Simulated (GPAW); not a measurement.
# SiC (P6_3mc): dielectric function

What do local fields and a kernel do to the response of SiC (P6_3mc)?

Program: GPAW 26.7.0. Level of theory: PBE and many-body steps on it, plane waves. Results are calculated unless marked as measured.

**The experiments to reproduce.**

- ε∞ 5.84: z component (parallel to c); mid-infrared ellipsometry and optical Hall effect; 1.5 K; bulk crystal (semi-insulating substrate with epitaxial graphene on C-face) (“An integrated mid-infrared, far-infrared and terahertz optical Hall effect instrument”, 2014, arxiv:1401.5372).

- ε∞ 6: x,y component (perpendicular to c); mid-infrared ellipsometry and optical Hall effect; 1.5 K; bulk crystal (semi-insulating substrate with epitaxial graphene on C-face) (“An integrated mid-infrared, far-infrared and terahertz optical Hall effect instrument”, 2014, arxiv:1401.5372).

**1. Starting point**

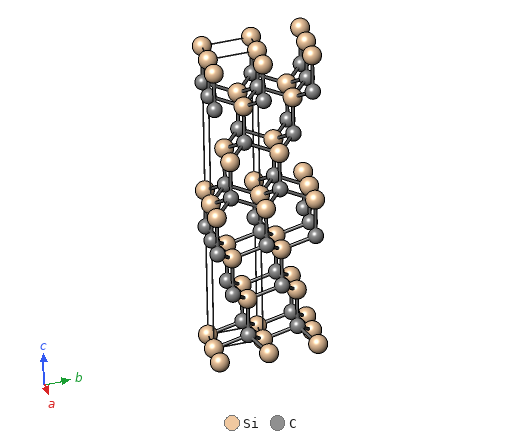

Start, viewed slightly off an axis; silicon light orange, carbon grey. 2×2×1 cells are drawn. Bonds to atoms that aren't drawn are left out. Some periodic images of atoms are drawn too.

Structure file:

```cif
data_structure
_symmetry_space_group_name_H-M 'P 1'
_symmetry_Int_Tables_number 1
_cell_length_a 3.0766
_cell_length_b 3.0766
_cell_length_c 15.0981
_cell_angle_alpha 90.000
_cell_angle_beta 90.000
_cell_angle_gamma 120.000
_cell_volume 123.77
loop_
_atom_site_label
_atom_site_type_symbol
_atom_site_fract_x
_atom_site_fract_y
_atom_site_fract_z
_atom_site_occupancy
Si1 Si 0.33333 0.66667 0.83299 1
Si2 Si 0.66667 0.33333 0.33299 1
Si3 Si 0.66667 0.33333 0.66650 1
Si4 Si 0.33333 0.66667 0.16650 1
Si5 Si 0.00000 0.00000 0.49973 1
Si6 Si 0.00000 0.00000 0.99973 1
C7 C 0.00000 0.00000 0.87437 1
C8 C 0.00000 0.00000 0.37437 1
C9 C 0.33333 0.66667 0.70800 1
C10 C 0.66667 0.33333 0.20800 1
C11 C 0.66667 0.33333 0.54152 1
C12 C 0.33333 0.66667 0.04152 1
```

The cell and positions are those that the Materials Project relaxed with its own functionals (PBE, PBE+U or r2SCAN), kept fixed.

**2. Empty states on the mesh, 9×9×2 mesh, 164 bands**

This step: GPAW 26.7.0; DFT, PBE, plane waves, PAW.

The sums over transitions need many empty states on a uniform mesh; this step solves for them.

run.py reads:

```python
import json
import numpy as np
from gpaw.mpi import world
from gpaw import GPAW

calc = GPAW('gs.gpw').fixed_density(kpts={'size': (9, 9, 2), 'gamma': True},
    nbands=191,
    convergence={'bands': 164},
    txt='nscf.txt')
calc.write('full.gpw', mode='all')
res = {}
kpts = calc.get_ibz_k_points()
res['kpts'] = kpts
res['eigenvalues'] = [calc.get_eigenvalues(kpt=k) for k in range(len(kpts))]
res['n_electrons'] = calc.get_number_of_electrons()

if world.rank == 0:
    with open('result.json', 'w') as f:
        json.dump(res, f, default=lambda x: x.tolist())
```

Started as:

```sh
$ mpirun -n 4 gpaw python run.py
```

Numbers of over 12 decimals in the logs are rounded to 6 here.

The log of the run:

```text
Diagonalizing LCAO Hamiltonian
Converting LCAO to pw mode
convergence criteria:
- Maximum integral of absolute [eigenst]ate change: 4e-08 eV^2 / valence electron
maximum number of iterations: 100

SCF iterations
|iter     |     time |      energy | eigst |  dens |
|iter:   1|  |             | +4.05 |       |
|iter:   2|  |             | +2.87 |       |
|iter:   3|  |             | +1.79 |       |
[...]
|iter:  14|  |             | -6.48 |       |
|iter:  15|  |             | -7.09 |       |
|iter:  16|  |             | -7.43c|       |
SCF steps: 16
  __  _  _
 | _ |_)|_||  |
 |__||  | ||/\| - 26.7.0

Input parameters:
  mode=PW(ecut=600.0),
  convergence={'bands': 164},
  gpts=array([18, 18, 90]),
  kpts=MonkhorstPack(size=(9, 9, 2), gamma=True),
  maxiter=100,
  nbands=191,
  occupations=Occupations(name='fermi-dirac', width=0.001, fixmagmom=False),
  parallel={},
  xc=XC(name='PBE')
# Writing to full.gpw (mode='all')
  [... matrices ...]

timing:  # [seconds]
  Total: 0.113  # ━━━━━━━━━━━━━━━━━━━━━━━━━━━━━━━━━━━━━━━━━━━━━━━━━━━━━━━━━━━
```

Wall time 3.3 min (4 MPI ranks of Arm Neoverse V1, shared host); peak memory 1.4 GiB; 13 min of CPU time.

This step gave:

- gap: 2.104 eV
- k of the valence top: 0, 0, 0
- k of the conduction bottom: 0.4444, 0, 0
- least direct gap: 3.175 eV
- k points computed: 24
- lowest point of the top converged band, above the valence top: 50.1088 eV

On this mesh the gap is 2.104 eV.

**3. RPA response**

The response function is computed on a frequency grid, with local fields up to the given cutoff.

This step: linear response, RPA, on PBE, plane waves, PAW.

run.py reads:

```python
import json
import numpy as np
from gpaw.mpi import world
from gpaw.response.df import DielectricFunction

df = DielectricFunction('full.gpw',
    ecut=50,
    nbands=164,
    eta=0.2,
    frequencies={'type': 'nonlinear', 'domega0': 0.05, 'omega2': 10.0},
    intraband=False,
    txt='df.txt')
res = {'optical': {}, 'eels': []}
for d in 'xz':
    y0, y = df.get_dielectric_function(direction=d, xc='RPA', filename=None)
    res['optical'][d] = [y0.real, y0.imag, y.real, y.imag]
res['w'] = df.get_frequencies()
for q_c in [[0.1111111111, 0, 0], [0.2222222222, 0, 0], [0.4444444444, 0, 0], [0.7777777778, 0, 0], [1.2222222222, 0, 0]]:
    res['eels'].append(df.get_eels_spectrum(q_c=q_c, xc='RPA', filename=None))

if world.rank == 0:
    with open('result.json', 'w') as f:
        json.dump(res, f, default=lambda x: x.tolist())
```

Started as:

```sh
$ mpirun -n 4 gpaw python run.py
```

The log of the run:

```text
Using integrator: PointIntegrator
NonLinearFrequencyDescriptor(from 0.000 to 71.529 eV, 362 points)
Nonperiodic BCs:  [False False False]
Using integrator: PointIntegrator
NonLinearFrequencyDescriptor(from 0.000 to 71.529 eV, 362 points)
Nonperiodic BCs:  [False False False]

Calculating chi0 body with:
    Ground state adapter containing:
    Number of spins: 1
    Number of kpoints: 162
    Number of irreducible kpoints: 24
    Number of completely occupied states: 24
    Number of partially occupied states: 24
    Occupied states memory: 10.6787109375 M / cpu

    Linear response parametrization:
    q_c: [0.0, 0.0, 0.0]
    Number of frequency points: 362
    Planewave cutoff: 50.0
    Number of bands: 164
    Number of planewaves: 95
    Broadening (eta): 0.2
    comm.size: 4
    kncomm.size: 4
    blockcomm.size: 1

    Memory estimate of potentially large arrays:
        chi0_wGG: 49.851227 M / cpu
Integrating chi0 body.

Symmetries of q_c:
    Direct symmetries (Uq -> q): 6
    Indirect symmetries (TUq -> q): 6
In total 12 allowed symmetries.

  [... matrices ...]
24 groups of equivalent kpoints. 85.185185% reduction.

Integral kind: spectral function

Calculating chi0 optical extensions with:
    Ground state adapter containing:
    Number of spins: 1
    Number of kpoints: 162
    Number of irreducible kpoints: 24
    Number of completely occupied states: 24
    Number of partially occupied states: 24
    Occupied states memory: 10.6787109375 M / cpu

    Linear response parametrization:
    Number of frequency points: 362
    Planewave cutoff: 50.0
    Number of bands: 164
    Number of planewaves: 95
    Broadening (eta): 0.2
Integrating chi0 head and wings.

Symmetries of q_c:
    Direct symmetries (Uq -> q): 6
    Indirect symmetries (TUq -> q): 6
In total 12 allowed symmetries.

  [... matrices ...]
24 groups of equivalent kpoints. 85.185185% reduction.

Integral kind: spectral function wings

Calculating chi0 body with:
    Ground state adapter containing:
    Number of spins: 1
    Number of kpoints: 162
    Number of irreducible kpoints: 24
    Number of completely occupied states: 24
    Number of partially occupied states: 24
    Occupied states memory: 10.6787109375 M / cpu

    Linear response parametrization:
    q_c: [0.1111111111, 0.0, 0.0]
    Number of frequency points: 362
    Planewave cutoff: 50.0
    Number of bands: 164
    Number of planewaves: 97
    Broadening (eta): 0.2
    comm.size: 4
    kncomm.size: 4
    blockcomm.size: 1

    Memory estimate of potentially large arrays:
        chi0_wGG: 51.972321 M / cpu
Integrating chi0 body.

Symmetries of q_c:
    Direct symmetries (Uq -> q): 2
    Indirect symmetries (TUq -> q): 0
In total 2 allowed symmetries.

  [... matrices ...]
90 groups of equivalent kpoints. 44.444444% reduction.

Integral kind: spectral function

[... 4 further calls ...]
```

It took 3.7 min on 4 MPI ranks; peak memory 1.9 GiB.

This step gave:

| Quantity | Value |
| --- | --- |
| ε at zero frequency | 6.889 |
| the same without local fields | 7.284 |

The static value is 6.89.

The ε₂ has structure finer than the step of the table below, so its rows give means over 5 eV, whole bins alone (the curve runs from 0 to 39.8 eV). Peaks (eV: height): xx, no local fields 7.0: 16.5; xx, local fields 7.0: 15.4; zz, no local fields 7.6: 14.7; zz, local fields 7.6: 13.3.

RPA, broadening 0.2 eV. The ε₂ by photon energy; means over each step:

| photon energy (eV) | xx, no local fields | xx, local fields | zz, no local fields | zz, local fields |
| --- | --- | --- | --- | --- |
| 5 | 6.27 | 5.76 | 6.26 | 5.76 |
| 10 | 6.96 | 6.53 | 7.16 | 6.74 |
| 15 | 1.29 | 1.43 | 1.24 | 1.38 |
| 20 | 0.325 | 0.372 | 0.335 | 0.382 |
| 25 | 0.186 | 0.193 | 0.175 | 0.183 |
| 30 | 0.139 | 0.115 | 0.144 | 0.117 |
| 35 | 0.100 | 0.109 | 0.0994 | 0.111 |

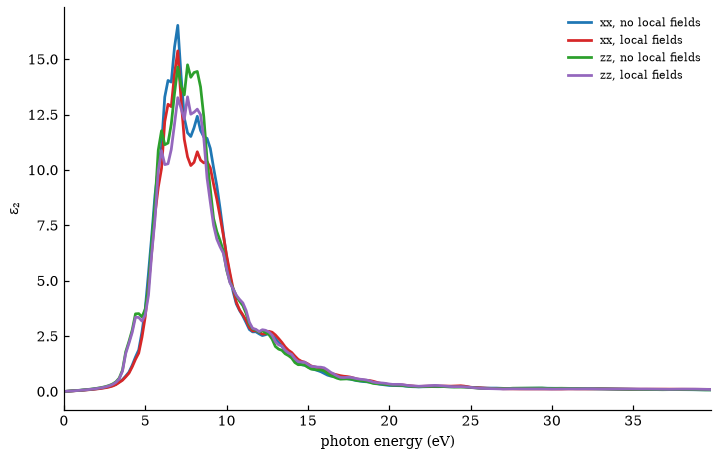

ε₂ against photon energy.

Optical limit, local fields. Loss function against energy loss; read off at these points:

| energy loss (eV) | xx | zz |
| --- | --- | --- |
| 0 | 0 | 0 |
| 2 | 0.00209 | 0.00229 |
| 4 | 0.00871 | 0.0201 |
| 6 | 0.0413 | 0.0525 |
| 8 | 0.0949 | 0.0787 |
| 10 | 0.108 | 0.125 |
| 12 | 0.234 | 0.229 |
| 14 | 0.269 | 0.274 |
| 16 | 0.414 | 0.433 |
| 18 | 0.733 | 0.770 |
| 20 | 1.66 | 1.68 |
| 22 | 4.27 | 4.13 |
| 24 | 2.56 | 3.03 |
| 26 | 1.46 | 1.32 |
| 28 | 0.613 | 0.598 |
| 30 | 0.416 | 0.392 |
| 32 | 0.334 | 0.349 |
| 34 | 0.282 | 0.304 |
| 36 | 0.239 | 0.250 |
| 38 | 0.211 | 0.218 |

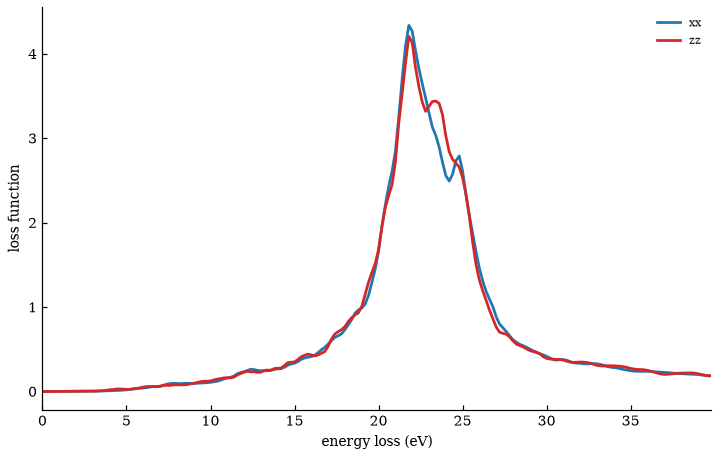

Loss function against energy loss.

The -Im 1/eps(q) has structure finer than the step of the table below, so its rows give means over 5 eV, whole bins alone (the curve runs from 0 to 39.8 eV). Peaks (eV: height): q = 0.262 1/A 22.0: 3.64; q = 0.524 1/A 24.4: 3.06; q = 1.048 1/A 26.4: 1.91; q = 1.834 1/A 35.8: 0.902.

RPA, local fields; q along the first reciprocal vector. The -Im 1/eps(q) by energy loss; means over each step:

| energy loss (eV) | q = 0.262 1/A | q = 0.524 1/A | q = 1.048 1/A | q = 1.834 1/A | q = 2.882 1/A |
| --- | --- | --- | --- | --- | --- |
| 5 | 0.0251 | 0.0255 | 0.0279 | 0.0271 | 0.0197 |
| 10 | 0.129 | 0.113 | 0.118 | 0.133 | 0.0867 |
| 15 | 0.357 | 0.340 | 0.275 | 0.239 | 0.128 |
| 20 | 1.90 | 1.54 | 0.924 | 0.414 | 0.181 |
| 25 | 2.27 | 2.32 | 1.59 | 0.565 | 0.236 |
| 30 | 0.507 | 0.624 | 1.15 | 0.736 | 0.263 |
| 35 | 0.295 | 0.349 | 0.598 | 0.847 | 0.312 |

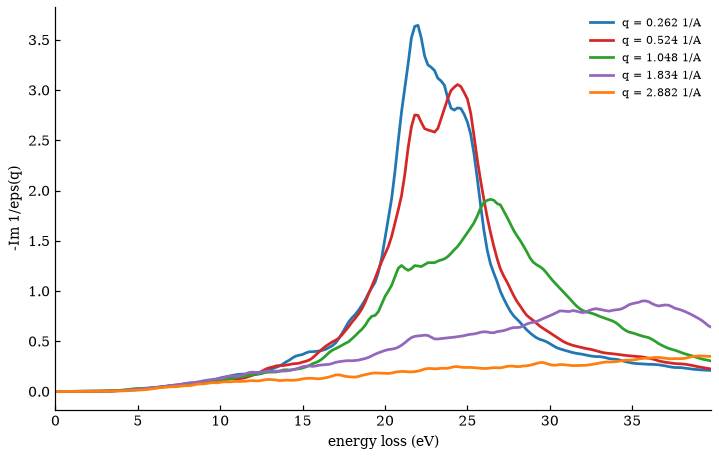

-Im 1/eps(q) against energy loss.

**4. ALDA response**

This step: linear response, ALDA, on PBE, plane waves, PAW.

run.py reads:

```python
import json
import numpy as np
from gpaw.mpi import world
from gpaw.response.df import DielectricFunction

df = DielectricFunction('full.gpw',
    ecut=50,
    nbands=164,
    eta=0.2,
    frequencies={'type': 'nonlinear', 'domega0': 0.05, 'omega2': 10.0},
    intraband=False,
    txt='df.txt')
res = {'optical': {}, 'eels': []}
for d in 'xz':
    y0, y = df.get_dielectric_function(direction=d, xc='ALDA', filename=None)
    res['optical'][d] = [y0.real, y0.imag, y.real, y.imag]
res['w'] = df.get_frequencies()
for q_c in [[0.4444444444, 0, 0]]:
    res['eels'].append(df.get_eels_spectrum(q_c=q_c, xc='ALDA', filename=None))

if world.rank == 0:
    with open('result.json', 'w') as f:
        json.dump(res, f, default=lambda x: x.tolist())
```

Started as:

```sh
$ mpirun -n 4 gpaw python run.py
```

The log of the run:

```text
Using integrator: PointIntegrator
NonLinearFrequencyDescriptor(from 0.000 to 71.529 eV, 362 points)
Nonperiodic BCs:  [False False False]
Using integrator: PointIntegrator
NonLinearFrequencyDescriptor(from 0.000 to 71.529 eV, 362 points)
Nonperiodic BCs:  [False False False]

Calculating chi0 body with:
    Ground state adapter containing:
    Number of spins: 1
    Number of kpoints: 162
    Number of irreducible kpoints: 24
    Number of completely occupied states: 24
    Number of partially occupied states: 24
    Occupied states memory: 10.6787109375 M / cpu

    Linear response parametrization:
    q_c: [0.0, 0.0, 0.0]
    Number of frequency points: 362
    Planewave cutoff: 50.0
    Number of bands: 164
    Number of planewaves: 95
    Broadening (eta): 0.2
    comm.size: 4
    kncomm.size: 4
    blockcomm.size: 1

    Memory estimate of potentially large arrays:
        chi0_wGG: 49.851227 M / cpu
Integrating chi0 body.

Symmetries of q_c:
    Direct symmetries (Uq -> q): 6
    Indirect symmetries (TUq -> q): 6
In total 12 allowed symmetries.

  [... matrices ...]
24 groups of equivalent kpoints. 85.185185% reduction.

Integral kind: spectral function

Calculating chi0 optical extensions with:
    Ground state adapter containing:
    Number of spins: 1
    Number of kpoints: 162
    Number of irreducible kpoints: 24
    Number of completely occupied states: 24
    Number of partially occupied states: 24
    Occupied states memory: 10.6787109375 M / cpu

    Linear response parametrization:
    Number of frequency points: 362
    Planewave cutoff: 50.0
    Number of bands: 164
    Number of planewaves: 95
    Broadening (eta): 0.2
Integrating chi0 head and wings.

Symmetries of q_c:
    Direct symmetries (Uq -> q): 6
    Indirect symmetries (TUq -> q): 6
[...]
In total: 0.999954 of the surface norm square could be covered on average

    RSHE of atom 2
      (l,m)   max weight  avg weight  included
[...]
[... further lines of this kind ...]
      In total: 0.999956 of the surface norm square is covered on average
      In total: 0.999956 of the surface norm square could be covered on average

[...]
(4,-2)  0.00000000  0.00000000  yes
      (4,-1)  0.00000019  0.00000001  yes
[...]
[... further lines of this kind ...]
[...]
Calculating ALDA kernel
Calculating f(G)
    Calculating PAW corrections

[...]
[... matrices ...]

Calculating chi0 body with:
    Ground state adapter containing:
    Number of spins: 1
    Number of kpoints: 162
    Number of irreducible kpoints: 24
    Number of completely occupied states: 24
    Number of partially occupied states: 24
    Occupied states memory: 10.6787109375 M / cpu

    Linear response parametrization:
    q_c: [0.4444444444, 0.0, 0.0]
    Number of frequency points: 362
    Planewave cutoff: 50.0
    Number of bands: 164
    Number of planewaves: 101
    Broadening (eta): 0.2
    comm.size: 4
    kncomm.size: 4
    blockcomm.size: 1

    Memory estimate of potentially large arrays:
        chi0_wGG: 56.347076 M / cpu
Integrating chi0 body.

Symmetries of q_c:
    Direct symmetries (Uq -> q): 2
    Indirect symmetries (TUq -> q): 0
In total 2 allowed symmetries.

  [... matrices ...]
90 groups of equivalent kpoints. 44.444444% reduction.

Integral kind: spectral function

Calculating ALDA kernel
Calculating f(G)
    Calculating PAW corrections

[...]
RSHE of atom 10
      (l,m)   max weight  avg weight  included
      In total: 1.000000 of the surface norm square is covered on average
      In total: 1.000000 of the surface norm square could be covered on average

    RSHE of atom 11
      (l,m)   max weight  avg weight  included
      In total: 1.000000 of the surface norm square is covered on average
      In total: 1.000000 of the surface norm square could be covered on average
```

The job ended after 75 s (4 MPI ranks; peak memory 1.9 GiB).

This step gave:

* ε at zero frequency: 6.997
* the same without local fields: 7.284

The static value is 7.00.

**5. RPA response, local-field cutoff (9×9×2 mesh, 164 bands, screening to 15 eV, broadening 0.2 eV)**

This step: linear response, RPA, on PBE, plane waves, PAW.

run.py, as its differences from that of step 4:

```diff
@@ -6,3 +6,3 @@
 df = DielectricFunction('full.gpw',
-    ecut=50,
+    ecut=15,
     nbands=164,
@@ -14,3 +14,3 @@
 for d in 'xz':
-    y0, y = df.get_dielectric_function(direction=d, xc='ALDA', filename=None)
+    y0, y = df.get_dielectric_function(direction=d, xc='RPA', filename=None)
     res['optical'][d] = [y0.real, y0.imag, y.real, y.imag]
@@ -18,3 +18,3 @@
 for q_c in [[0.4444444444, 0, 0]]:
-    res['eels'].append(df.get_eels_spectrum(q_c=q_c, xc='ALDA', filename=None))
+    res['eels'].append(df.get_eels_spectrum(q_c=q_c, xc='RPA', filename=None))
```

Started as:

```sh
$ mpirun -n 4 gpaw python run.py
```

The log of the run:

```text
Using integrator: PointIntegrator
NonLinearFrequencyDescriptor(from 0.000 to 71.529 eV, 362 points)
Nonperiodic BCs:  [False False False]
Using integrator: PointIntegrator
NonLinearFrequencyDescriptor(from 0.000 to 71.529 eV, 362 points)
Nonperiodic BCs:  [False False False]

Calculating chi0 body with:
    Ground state adapter containing:
    Number of spins: 1
    Number of kpoints: 162
    Number of irreducible kpoints: 24
    Number of completely occupied states: 24
    Number of partially occupied states: 24
    Occupied states memory: 10.6787109375 M / cpu

    Linear response parametrization:
    q_c: [0.0, 0.0, 0.0]
    Number of frequency points: 362
    Planewave cutoff: 15.0
    Number of bands: 164
    Number of planewaves: 9
    Broadening (eta): 0.2
    comm.size: 4
    kncomm.size: 4
    blockcomm.size: 1

    Memory estimate of potentially large arrays:
        chi0_wGG: 0.447418 M / cpu
Integrating chi0 body.

Symmetries of q_c:
    Direct symmetries (Uq -> q): 6
    Indirect symmetries (TUq -> q): 6
In total 12 allowed symmetries.

  [... matrices ...]
24 groups of equivalent kpoints. 85.185185% reduction.

Integral kind: spectral function

Calculating chi0 optical extensions with:
    Ground state adapter containing:
    Number of spins: 1
    Number of kpoints: 162
    Number of irreducible kpoints: 24
    Number of completely occupied states: 24
    Number of partially occupied states: 24
    Occupied states memory: 10.6787109375 M / cpu

    Linear response parametrization:
    Number of frequency points: 362
    Planewave cutoff: 15.0
    Number of bands: 164
    Number of planewaves: 9
    Broadening (eta): 0.2
Integrating chi0 head and wings.

Symmetries of q_c:
    Direct symmetries (Uq -> q): 6
    Indirect symmetries (TUq -> q): 6
In total 12 allowed symmetries.

  [... matrices ...]
24 groups of equivalent kpoints. 85.185185% reduction.

Integral kind: spectral function wings

Calculating chi0 body with:
    Ground state adapter containing:
    Number of spins: 1
    Number of kpoints: 162
    Number of irreducible kpoints: 24
    Number of completely occupied states: 24
    Number of partially occupied states: 24
    Occupied states memory: 10.6787109375 M / cpu

    Linear response parametrization:
    q_c: [0.4444444444, 0.0, 0.0]
    Number of frequency points: 362
    Planewave cutoff: 15.0
    Number of bands: 164
    Number of planewaves: 16
    Broadening (eta): 0.2
    comm.size: 4
    kncomm.size: 4
    blockcomm.size: 1

    Memory estimate of potentially large arrays:
        chi0_wGG: 1.4140625 M / cpu
Integrating chi0 body.

Symmetries of q_c:
    Direct symmetries (Uq -> q): 2
    Indirect symmetries (TUq -> q): 0
In total 2 allowed symmetries.

  [... matrices ...]
90 groups of equivalent kpoints. 44.444444% reduction.

Integral kind: spectral function
```

Run time: 62 s. Hardware: 4 MPI ranks; peak memory 1.5 GiB; 4.1 min of CPU time.

This step gave:

```yaml
eps_at_zero_frequency: 7.283
the_same_without_local_fields: 7.284
```

The static value is 7.28.

(Continued in part 2 of 2.)

[Paths, hosts, dates, memory and timing lines, banners, echoed tables and standing remarks are left out of the program output.]

[Logs are printed without paths, hosts, clocks, repeated set-up lines and the standing remarks that a program may print on its own settings, such as how far it seeks lower states.]

[Runs of the session that timed out or met a known fault of the program may be left out.]

[Hosts, paths, dates, database ids (printed as entryN), source tags and the programs' standing remarks are cut or masked in the printed files.]
